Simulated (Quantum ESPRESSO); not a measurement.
# InP: band edges against volume

How do the gap and the masses of InP follow its volume? The cell was relaxed beforehand at this level; its volume lies 0.1 % under that of the starting entry.

Calculated with Quantum ESPRESSO 7.5; DFT PBEsol, scalar-relativistic, plane waves, GBRV ultrasoft pseudopotentials.

The database entry behind the starting cell differs from later determinations by our own check (0.1 to 0.3 % short, probably kX units), so it need not match the best structure at ambient conditions.

## (1) Set-up

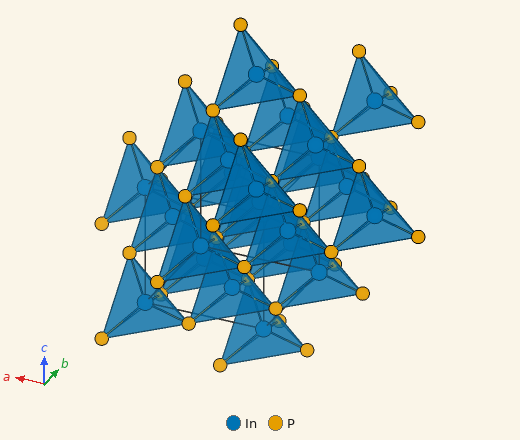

Start, viewed from a free direction; indium blue, phosphorus orange. 1×2×1 cells are drawn. This picture shows the conventional cell, with its axes. Some periodic images of atoms are drawn too.

## (2) Ground state

The ground state of the cell from which the strained cells are made.

The input, scf.in:

```
&control
   calculation = 'scf'
   prefix = 'x'
   outdir = './tmp'
   pseudo_dir = './pseudo'
   tprnfor = .true.
   tstress = .true.
/
&system
   ibrav = 0
   nat = 2
   ntyp = 2
   ecutwfc = 40.0
   ecutrho = 240.0
   occupations = 'fixed'
   nbnd = 11
/
&electrons
   conv_thr = 1.0d-12
   mixing_beta = 0.7
   electron_maxstep = 100
/
ATOMIC_SPECIES
 In    114.8180  In.upf
 P      30.9738  P.upf
CELL_PARAMETERS angstrom
     0.000000000    2.929549497    2.929549497
     2.929549497    0.000000000    2.929549497
     2.929549497    2.929549497    0.000000000
ATOMIC_POSITIONS crystal
 In     0.000000000   0.000000000   0.000000000
 P      0.750000000   0.750000000   0.750000000
K_POINTS automatic
 8 8 8 0 0 0
```

Launch:

```bash
$ OMP_NUM_THREADS=1 mpirun -n 4 pw.x -nk 4 -in scf.in > scf.out
```

Output:

```text
Program PWSCF v.7.5

     This program is part of the open-source Quantum ESPRESSO suite
     for quantum simulation of materials; please cite
         "P. Giannozzi et al., J. Phys.:Condens. Matter 21 395502 (2009);
         "P. Giannozzi et al., J. Phys.:Condens. Matter 29 465901 (2017);
         "P. Giannozzi et al., J. Chem. Phys. 152 154105 (2020);
     in publications or presentations arising from this work. More details at

     Message from routine setup:
[...]
Total force =     0.000000     Total SCF correction =     0.000000

     Computing stress (Cartesian axis) and pressure

          total   stress  (Ry/bohr**3)                   (kbar)     P=        0.01
   0.00000006   0.00000000   0.00000000            0.01        0.00        0.00
   0.00000000   0.00000006  -0.00000000            0.00        0.01       -0.00
   0.00000000  -0.00000000   0.00000006            0.00       -0.00        0.01

     Writing all to output data dir ./tmp/x.save/ :
     XML data file, charge density, pseudopotentials, collected wavefunctions

   JOB DONE.
[key lines of the parts left out:]
!    total energy              =    -148.69340790 Ry
convergence has been achieved in  11 iterations
```

The job ended after 3.8 s (4 MPI ranks of Arm Neoverse V2, shared host; peak memory 0.08 GiB; 15 s of CPU time).

This step gave:

```yaml
free_energy: -2023.0769 eV
energy_per_atom: -1011.5384 eV
volume_per_atom: 25.14 Å³
pressure: 0.001 GPa
gap_on_the_ground_state_mesh: 0.5960 eV
```

At this level the gap is 0.60 eV on the k-mesh of the self-consistent run, which can miss the band edges.

## (3) Cell, V/V0 = 1

The unstrained member of the series.

scf.in: that of step 2 with these lines changed.

```diff
@@ -14,7 +14,8 @@
    ecutrho = 240.0
-   occupations = 'fixed'
-   nbnd = 11
+   occupations = 'smearing'
+   smearing = 'gaussian'
+   degauss = 0.001
 /
 &electrons
-   conv_thr = 1.0d-12
+   conv_thr = 1.0d-10
    mixing_beta = 0.7
```

Output:

```text
[banner, memory and clock lines left out]
Program PWSCF v.7.5

     Message from routine setup:
     using ibrav=0 with symmetry is DISCOURAGED, use correct ibrav instead

     G-vector sticks info

     bravais-lattice index     =            0
     lattice parameter (alat)  =       7.8292  a.u.
     unit-cell volume          =     339.3354 (a.u.)^3
     number of atoms/cell      =            2
     number of atomic types    =            2
[...]
Total force =     0.000000     Total SCF correction =     0.000000

     Computing stress (Cartesian axis) and pressure

          total   stress  (Ry/bohr**3)                   (kbar)     P=       -0.01
  -0.00000004   0.00000000  -0.00000000           -0.01        0.00       -0.00
   0.00000000  -0.00000004  -0.00000000            0.00       -0.01       -0.00
  -0.00000000  -0.00000000  -0.00000004           -0.00       -0.00       -0.01

     XML data file, charge density, pseudopotentials, collected wavefunctions
[key lines of the parts left out:]
!    total energy              =    -148.69340790 Ry
the Fermi energy is     7.1155 ev
convergence has been achieved in   9 iterations
```

Wall time 3.5 s (4 MPI ranks); peak memory 0.08 GiB; 13 s of CPU time.

The pressure is 0.00 GPa.

The run ends at a pressure of 0.00 GPa.

## (4) Band edges, V/V0 = 1

Central differences along 13 directions give the curvature at each extremum. Two step lengths are used, which the caption names.

The input, bands.in:

```
&control
  verbosity = 'high'
   calculation = 'bands'
   prefix = 'x'
   outdir = './tmp'
   pseudo_dir = './pseudo'
/
&system
  nbnd = 17
   ibrav = 0
   nat = 2
   ntyp = 2
   ecutwfc = 40.0
   ecutrho = 240.0
   occupations = 'smearing'
   smearing = 'gaussian'
   degauss = 0.001
/
&electrons
  diago_full_acc = .true.
  diago_thr_init = 1.0d-9
   conv_thr = 1.0d-10
   mixing_beta = 0.7
   electron_maxstep = 100
/
ATOMIC_SPECIES
 In    114.8180  In.upf
 P      30.9738  P.upf
CELL_PARAMETERS angstrom
     0.000000000    2.929549497    2.929549497
     2.929549497    0.000000000    2.929549497
     2.929549497    2.929549497    0.000000000
ATOMIC_POSITIONS crystal
 In     0.000000000   0.000000000   0.000000000
 P      0.750000000   0.750000000   0.750000000
K_POINTS crystal
 159
   0.000000000  0.000000000  0.000000000 1
   0.000000000  0.003730018  0.003730018 1
   0.003730018  0.000000000  0.003730018 1
   0.003730018  0.003730018  0.000000000 1
   0.002637521  0.002637521  0.005275042 1
  -0.002637521  0.002637521  0.000000000 1
   0.002637521  0.005275042  0.002637521 1
  -0.002637521  0.000000000  0.002637521 1
      [... 151 more points cut here ...]
```

Launch:

```bash
$ OMP_NUM_THREADS=1 mpirun -n 4 pw.x -nk 4 -in bands.in > bands.out
```

Output:

```text
[banner, memory and clock lines left out]
Program PWSCF v.7.5

     Atomic positions and unit cell read from directory:
     ./tmp/x.save/

     Message from routine setup:
     using ibrav=0 with symmetry is DISCOURAGED, use correct ibrav instead

     G-vector sticks info

     bravais-lattice index     =            0
     lattice parameter (alat)  =       7.8292  a.u.
     unit-cell volume          =     339.3354 (a.u.)^3
     number of atoms/cell      =            2
     number of atomic types    =            2
     number of electrons       =        18.00
[...]
k = 0.0053-0.0000 0.0000 (  1459 PWs)   bands (ev):

    -7.2630  -7.2629  -7.2629  -7.1084  -7.1084  -4.6635   6.8979   6.9025
[...]
17.9311

          k =-0.0000 0.0053 0.0000 (  1459 PWs)   bands (ev):

[...]
17.9311

          k = 0.0000-0.0000 0.0053 (  1459 PWs)   bands (ev):

[...]
17.9311

     [... levels at further points cut ...]
          k = 0.0114-0.0114-0.0114 (  1459 PWs)   bands (ev):

    -7.2633  -7.2628  -7.2628  -7.1084  -7.1084  -4.6607   6.8292   6.8995
     6.8995   7.5637  10.9004  10.9061  10.9061  15.2588  16.2786  16.2786
    17.9123

     XML data file, pseudopotentials, collected wavefunctions
```

Elapsed: 12 s, on 4 MPI ranks; peak memory 0.08 GiB.

Principal masses from central differences at 0.008 and 0.03 1/Å; none where several bands meet, where no mass tensor could be fitted or where the gap at the point is too small for a parabola; 0.04 and 0.08 1/Å away from Γ, extrapolated to zero step, since the plane-wave count jumps with k. Band extrema:

| band | point | k1 | k2 | k3 | valleys in the zone | degeneracy | E - E_VBM (eV) | direct gap there (eV) | m1 (m_e) | m2 (m_e) | m3 (m_e) | DOS mass of one valley (m_e) | conductivity mass (m_e) | non-parabolicity (1/eV) |
| --- | --- | --- | --- | --- | --- | --- | --- | --- | --- | --- | --- | --- | --- | --- |
| conduction | Γ | 0 | 0 | 0 | 1 | 1 | 0.596 | 0.596 | 0.0475 | 0.0475 | 0.0475 | 0.0475 | 0.0475 | 1.7 |
| conduction | L | 0 | 0 | -0.5 | 4 | 1 | 1.391 | 2.384 | 0.136 | 0.136 | 2.15 | 0.341 | 0.198 | - |
| valence | Γ | 0 | 0 | 0 | 1 | 3 | 0 | 0.596 | - | - | - | - | - | - |

The gap is 0.596 eV. Spin–orbit coupling, left out, would remix the top valence bands.

## (5) Cell, V/V0 = 0.98

The volume is imposed; shape and ions relax where symmetry leaves them free.

The cell differs from the one that the last finished run ended in (a 4.143 → 4.115 Å, b 4.143 → 4.115 Å, c 4.143 → 4.115 Å).

scf.in: that of step 3 with these lines changed.

```diff
@@ -27,5 +27,5 @@
 CELL_PARAMETERS angstrom
-     0.000000000    2.929549497    2.929549497
-     2.929549497    0.000000000    2.929549497
-     2.929549497    2.929549497    0.000000000
+     0.000000000    2.909887499    2.909887499
+     2.909887499    0.000000000    2.909887499
+     2.909887499    2.909887499    0.000000000
 ATOMIC_POSITIONS crystal
```

Launch:

```bash
$ OMP_NUM_THREADS=1 mpirun -n 4 pw.x -nk 4 -in scf.in > scf.out
```

Output:

```text
[banner, memory and clock lines left out]
Program PWSCF v.7.5

     Message from routine setup:
     using ibrav=0 with symmetry is DISCOURAGED, use correct ibrav instead

     G-vector sticks info

     bravais-lattice index     =            0
     lattice parameter (alat)  =       7.7766  a.u.
     unit-cell volume          =     332.5487 (a.u.)^3
     number of atoms/cell      =            2
     number of atomic types    =            2
[...]
Total force =     0.000000     Total SCF correction =     0.000000

     Computing stress (Cartesian axis) and pressure

          total   stress  (Ry/bohr**3)                   (kbar)     P=       14.55
   0.00009894   0.00000000   0.00000000           14.55        0.00        0.00
  -0.00000000   0.00009894   0.00000000           -0.00       14.55        0.00
   0.00000000   0.00000000   0.00009894            0.00        0.00       14.55

     XML data file, charge density, pseudopotentials, collected wavefunctions
[key lines of the parts left out:]
!    total energy              =    -148.69280860 Ry
the Fermi energy is     7.4340 ev
convergence has been achieved in   9 iterations
```

Wall time 3.4 s (4 MPI ranks); peak memory 0.16 GiB.

The pressure is 1.46 GPa.

The run ends at a pressure of 1.46 GPa.

## (6) Band edges, V/V0 = 0.98

The input, bands.in:

```
&control
  verbosity = 'high'
   calculation = 'bands'
   prefix = 'x'
   outdir = './tmp'
   pseudo_dir = './pseudo'
/
&system
  nbnd = 17
   ibrav = 0
   nat = 2
   ntyp = 2
   ecutwfc = 40.0
   ecutrho = 240.0
   occupations = 'smearing'
   smearing = 'gaussian'
   degauss = 0.001
/
&electrons
  diago_full_acc = .true.
  diago_thr_init = 1.0d-9
   conv_thr = 1.0d-10
   mixing_beta = 0.7
   electron_maxstep = 100
/
ATOMIC_SPECIES
 In    114.8180  In.upf
 P      30.9738  P.upf
CELL_PARAMETERS angstrom
     0.000000000    2.909887499    2.909887499
     2.909887499    0.000000000    2.909887499
     2.909887499    2.909887499    0.000000000
ATOMIC_POSITIONS crystal
 In     0.000000000   0.000000000   0.000000000
 P      0.750000000   0.750000000   0.750000000
K_POINTS crystal
 106
   0.000000000  0.000000000  0.000000000 1
   0.000000000  0.003704984  0.003704984 1
   0.003704984  0.000000000  0.003704984 1
   0.003704984  0.003704984  0.000000000 1
   0.002619819  0.002619819  0.005239638 1
  -0.002619819  0.002619819  0.000000000 1
   0.002619819  0.005239638  0.002619819 1
  -0.002619819  0.000000000  0.002619819 1
      [... 98 more points cut here ...]
```

Launch:

```bash
$ OMP_NUM_THREADS=1 mpirun -n 4 pw.x -nk 4 -in bands.in > bands.out
```

Output:

```text
[banner, memory and clock lines left out]
Program PWSCF v.7.5

     Atomic positions and unit cell read from directory:
     ./tmp/x.save/

     Message from routine setup:
     using ibrav=0 with symmetry is DISCOURAGED, use correct ibrav instead

     G-vector sticks info

     bravais-lattice index     =            0
     lattice parameter (alat)  =       7.7766  a.u.
     unit-cell volume          =     332.5487 (a.u.)^3
     number of atoms/cell      =            2
     number of atomic types    =            2
     number of electrons       =        18.00
[...]
k = 0.0052-0.0000 0.0000 (  1411 PWs)   bands (ev):

    -7.0472  -7.0471  -7.0471  -6.8819  -6.8819  -4.5456   7.1592   7.1630
[...]
18.2349

          k =-0.0000 0.0052 0.0000 (  1411 PWs)   bands (ev):

[...]
18.2349

          k = 0.0000-0.0000 0.0052 (  1411 PWs)   bands (ev):

[...]
18.2349

     [... levels at further points cut ...]
          k = 0.0113-0.0113-0.0113 (  1414 PWs)   bands (ev):

    -7.0477  -7.0470  -7.0470  -6.8819  -6.8819  -4.5427   7.0969   7.1599
     7.1599   7.9231  11.1583  11.1638  11.1638  15.6131  16.5705  16.5705
    18.2161

     XML data file, pseudopotentials, collected wavefunctions
```

Run time: 7.8 s. Hardware: 4 MPI ranks; peak memory 0.16 GiB.

Principal masses from central differences at 0.008 and 0.03 1/Å; none where several bands meet, where no mass tensor could be fitted or where the gap at the point is too small for a parabola; 0.04 and 0.08 1/Å away from Γ, extrapolated to zero step, since the plane-wave count jumps with k. Band extrema:

| band | point | k1 | k2 | k3 | valleys in the zone | degeneracy | E - E_VBM (eV) | direct gap there (eV) | m1 (m_e) | m2 (m_e) | m3 (m_e) | DOS mass of one valley (m_e) | conductivity mass (m_e) | non-parabolicity (1/eV) |
| --- | --- | --- | --- | --- | --- | --- | --- | --- | --- | --- | --- | --- | --- | --- |
| conduction | Γ | 0 | 0 | 0 | 1 | 1 | 0.7024 | 0.7024 | 0.0551 | 0.0551 | 0.0551 | 0.0551 | 0.0551 | 1.5 |
| valence | Γ | 0 | 0 | 0 | 1 | 3 | 0 | 0.7024 | - | - | - | - | - | - |

The gap is 0.702 eV, +106 meV against the first member of the series.

## (7) Cell, V/V0 = 1.02

The cell differs from the one that the last finished run ended in (a 4.115 → 4.170 Å, b 4.115 → 4.170 Å, c 4.115 → 4.170 Å).

scf.in: that of step 5 with these lines changed.

```diff
@@ -27,5 +27,5 @@
 CELL_PARAMETERS angstrom
-     0.000000000    2.909887499    2.909887499
-     2.909887499    0.000000000    2.909887499
-     2.909887499    2.909887499    0.000000000
+     0.000000000    2.948951052    2.948951052
+     2.948951052    0.000000000    2.948951052
+     2.948951052    2.948951052    0.000000000
 ATOMIC_POSITIONS crystal
```

Launch:

```bash
$ OMP_NUM_THREADS=1 mpirun -n 4 pw.x -nk 4 -in scf.in > scf.out
```

Output:

```text
[banner, memory and clock lines left out]
Program PWSCF v.7.5

     Message from routine setup:
     using ibrav=0 with symmetry is DISCOURAGED, use correct ibrav instead

     G-vector sticks info

     bravais-lattice index     =            0
     lattice parameter (alat)  =       7.8810  a.u.
     unit-cell volume          =     346.1221 (a.u.)^3
     number of atoms/cell      =            2
     number of atomic types    =            2
[...]
Total force =     0.000000     Total SCF correction =     0.000000

     Computing stress (Cartesian axis) and pressure

          total   stress  (Ry/bohr**3)                   (kbar)     P=      -13.04
  -0.00008865  -0.00000000  -0.00000000          -13.04       -0.00       -0.00
  -0.00000000  -0.00008865   0.00000000           -0.00      -13.04        0.00
  -0.00000000   0.00000000  -0.00008865           -0.00        0.00      -13.04

     XML data file, charge density, pseudopotentials, collected wavefunctions
[key lines of the parts left out:]
!    total energy              =    -148.69337943 Ry
the Fermi energy is     6.8070 ev
convergence has been achieved in  10 iterations
```

Elapsed: 4.1 s, on 4 MPI ranks; peak memory 0.16 GiB.

The pressure is -1.30 GPa.

The run ends at a pressure of -1.30 GPa.

## (8) Band edges, V/V0 = 1.02

The input, bands.in:

```
&control
  verbosity = 'high'
   calculation = 'bands'
   prefix = 'x'
   outdir = './tmp'
   pseudo_dir = './pseudo'
/
&system
  nbnd = 17
   ibrav = 0
   nat = 2
   ntyp = 2
   ecutwfc = 40.0
   ecutrho = 240.0
   occupations = 'smearing'
   smearing = 'gaussian'
   degauss = 0.001
/
&electrons
  diago_full_acc = .true.
  diago_thr_init = 1.0d-9
   conv_thr = 1.0d-10
   mixing_beta = 0.7
   electron_maxstep = 100
/
ATOMIC_SPECIES
 In    114.8180  In.upf
 P      30.9738  P.upf
CELL_PARAMETERS angstrom
     0.000000000    2.948951052    2.948951052
     2.948951052    0.000000000    2.948951052
     2.948951052    2.948951052    0.000000000
ATOMIC_POSITIONS crystal
 In     0.000000000   0.000000000   0.000000000
 P      0.750000000   0.750000000   0.750000000
K_POINTS crystal
 106
   0.000000000  0.000000000  0.000000000 1
   0.000000000  0.003754721  0.003754721 1
   0.003754721  0.000000000  0.003754721 1
   0.003754721  0.003754721  0.000000000 1
   0.002654989  0.002654989  0.005309977 1
  -0.002654989  0.002654989  0.000000000 1
   0.002654989  0.005309977  0.002654989 1
  -0.002654989  0.000000000  0.002654989 1
      [... 98 more points cut here ...]
```

Launch:

```bash
$ OMP_NUM_THREADS=1 mpirun -n 4 pw.x -nk 4 -in bands.in > bands.out
```

Output:

```text
[banner, memory and clock lines left out]
Program PWSCF v.7.5

     Atomic positions and unit cell read from directory:
     ./tmp/x.save/

     Message from routine setup:
     using ibrav=0 with symmetry is DISCOURAGED, use correct ibrav instead

     G-vector sticks info

     bravais-lattice index     =            0
     lattice parameter (alat)  =       7.8810  a.u.
     unit-cell volume          =     346.1221 (a.u.)^3
     number of atoms/cell      =            2
     number of atomic types    =            2
     number of electrons       =        18.00
[...]
k = 0.0053 0.0000-0.0000 (  1459 PWs)   bands (ev):

    -7.4716  -7.4716  -7.4716  -7.3268  -7.3268  -4.7773   6.6475   6.6531
[...]
17.6383

          k = 0.0000 0.0053-0.0000 (  1459 PWs)   bands (ev):

[...]
17.6383

          k =-0.0000 0.0000 0.0053 (  1459 PWs)   bands (ev):

[...]
17.6383

     [... levels at further points cut ...]
          k = 0.0115-0.0115-0.0115 (  1459 PWs)   bands (ev):

    -7.4719  -7.4715  -7.4715  -7.3268  -7.3268  -4.7745   6.5703   6.6501
     6.6501   7.2192  10.6518  10.6577  10.6577  14.9185  15.9978  15.9978
    17.6194

     XML data file, pseudopotentials, collected wavefunctions
```

Wall time 7.5 s (4 MPI ranks); peak memory 0.16 GiB.

Principal masses from central differences at 0.008 and 0.03 1/Å; none where several bands meet, where no mass tensor could be fitted or where the gap at the point is too small for a parabola; 0.04 and 0.08 1/Å away from Γ, extrapolated to zero step, since the plane-wave count jumps with k. Band extrema:

| band | point | k1 | k2 | k3 | valleys in the zone | degeneracy | E - E_VBM (eV) | direct gap there (eV) | m1 (m_e) | m2 (m_e) | m3 (m_e) | DOS mass of one valley (m_e) | conductivity mass (m_e) | non-parabolicity (1/eV) |
| --- | --- | --- | --- | --- | --- | --- | --- | --- | --- | --- | --- | --- | --- | --- |
| conduction | Γ | 0 | 0 | 0 | 1 | 1 | 0.4913 | 0.4913 | 0.0399 | 0.0399 | 0.0399 | 0.0399 | 0.0399 | 2 |
| valence | Γ | 0 | 0 | 0 | 1 | 3 | 0 | 0.4913 | - | - | - | - | - | - |

The gap is 0.491 eV, -105 meV against the first member of the series.

## (9) Cell, V/V0 = 0.96

The cell differs from the one that the last finished run ended in (a 4.170 → 4.087 Å, b 4.170 → 4.087 Å, c 4.170 → 4.087 Å).

scf.in: that of step 7 with these lines changed.

```diff
@@ -27,5 +27,5 @@
 CELL_PARAMETERS angstrom
-     0.000000000    2.948951052    2.948951052
-     2.948951052    0.000000000    2.948951052
-     2.948951052    2.948951052    0.000000000
+     0.000000000    2.889956137    2.889956137
+     2.889956137    0.000000000    2.889956137
+     2.889956137    2.889956137    0.000000000
 ATOMIC_POSITIONS crystal
```

Launch:

```bash
$ OMP_NUM_THREADS=1 mpirun -n 4 pw.x -nk 4 -in scf.in > scf.out
```

Output:

```text
[banner, memory and clock lines left out]
Program PWSCF v.7.5

     Message from routine setup:
     using ibrav=0 with symmetry is DISCOURAGED, use correct ibrav instead

     G-vector sticks info

     bravais-lattice index     =            0
     lattice parameter (alat)  =       7.7233  a.u.
     unit-cell volume          =     325.7619 (a.u.)^3
     number of atoms/cell      =            2
     number of atomic types    =            2
[...]
Total force =     0.000000     Total SCF correction =     0.000000

     Computing stress (Cartesian axis) and pressure

          total   stress  (Ry/bohr**3)                   (kbar)     P=       30.87
   0.00020982  -0.00000000   0.00000000           30.87       -0.00        0.00
   0.00000000   0.00020982   0.00000000            0.00       30.87        0.00
  -0.00000000   0.00000000   0.00020982           -0.00        0.00       30.87

     XML data file, charge density, pseudopotentials, collected wavefunctions
[key lines of the parts left out:]
!    total energy              =    -148.69148306 Ry
the Fermi energy is     8.1468 ev
convergence has been achieved in   9 iterations
```

Run time: 3.4 s. Hardware: 4 MPI ranks; peak memory 0.17 GiB.

The pressure is 3.09 GPa.

The run ends at a pressure of 3.09 GPa.

[end of part 1 of 3]

[Launcher and loader lines and one remark on files are left out of these logs.]

[Logs are printed without paths, hosts, clocks, repeated set-up lines and the standing remarks that a program may print on its own settings, such as how far it seeks lower states.]

[Hosts, paths, dates, database ids (printed as entryN), source tags and the programs' standing remarks are cut or masked in the printed files.]
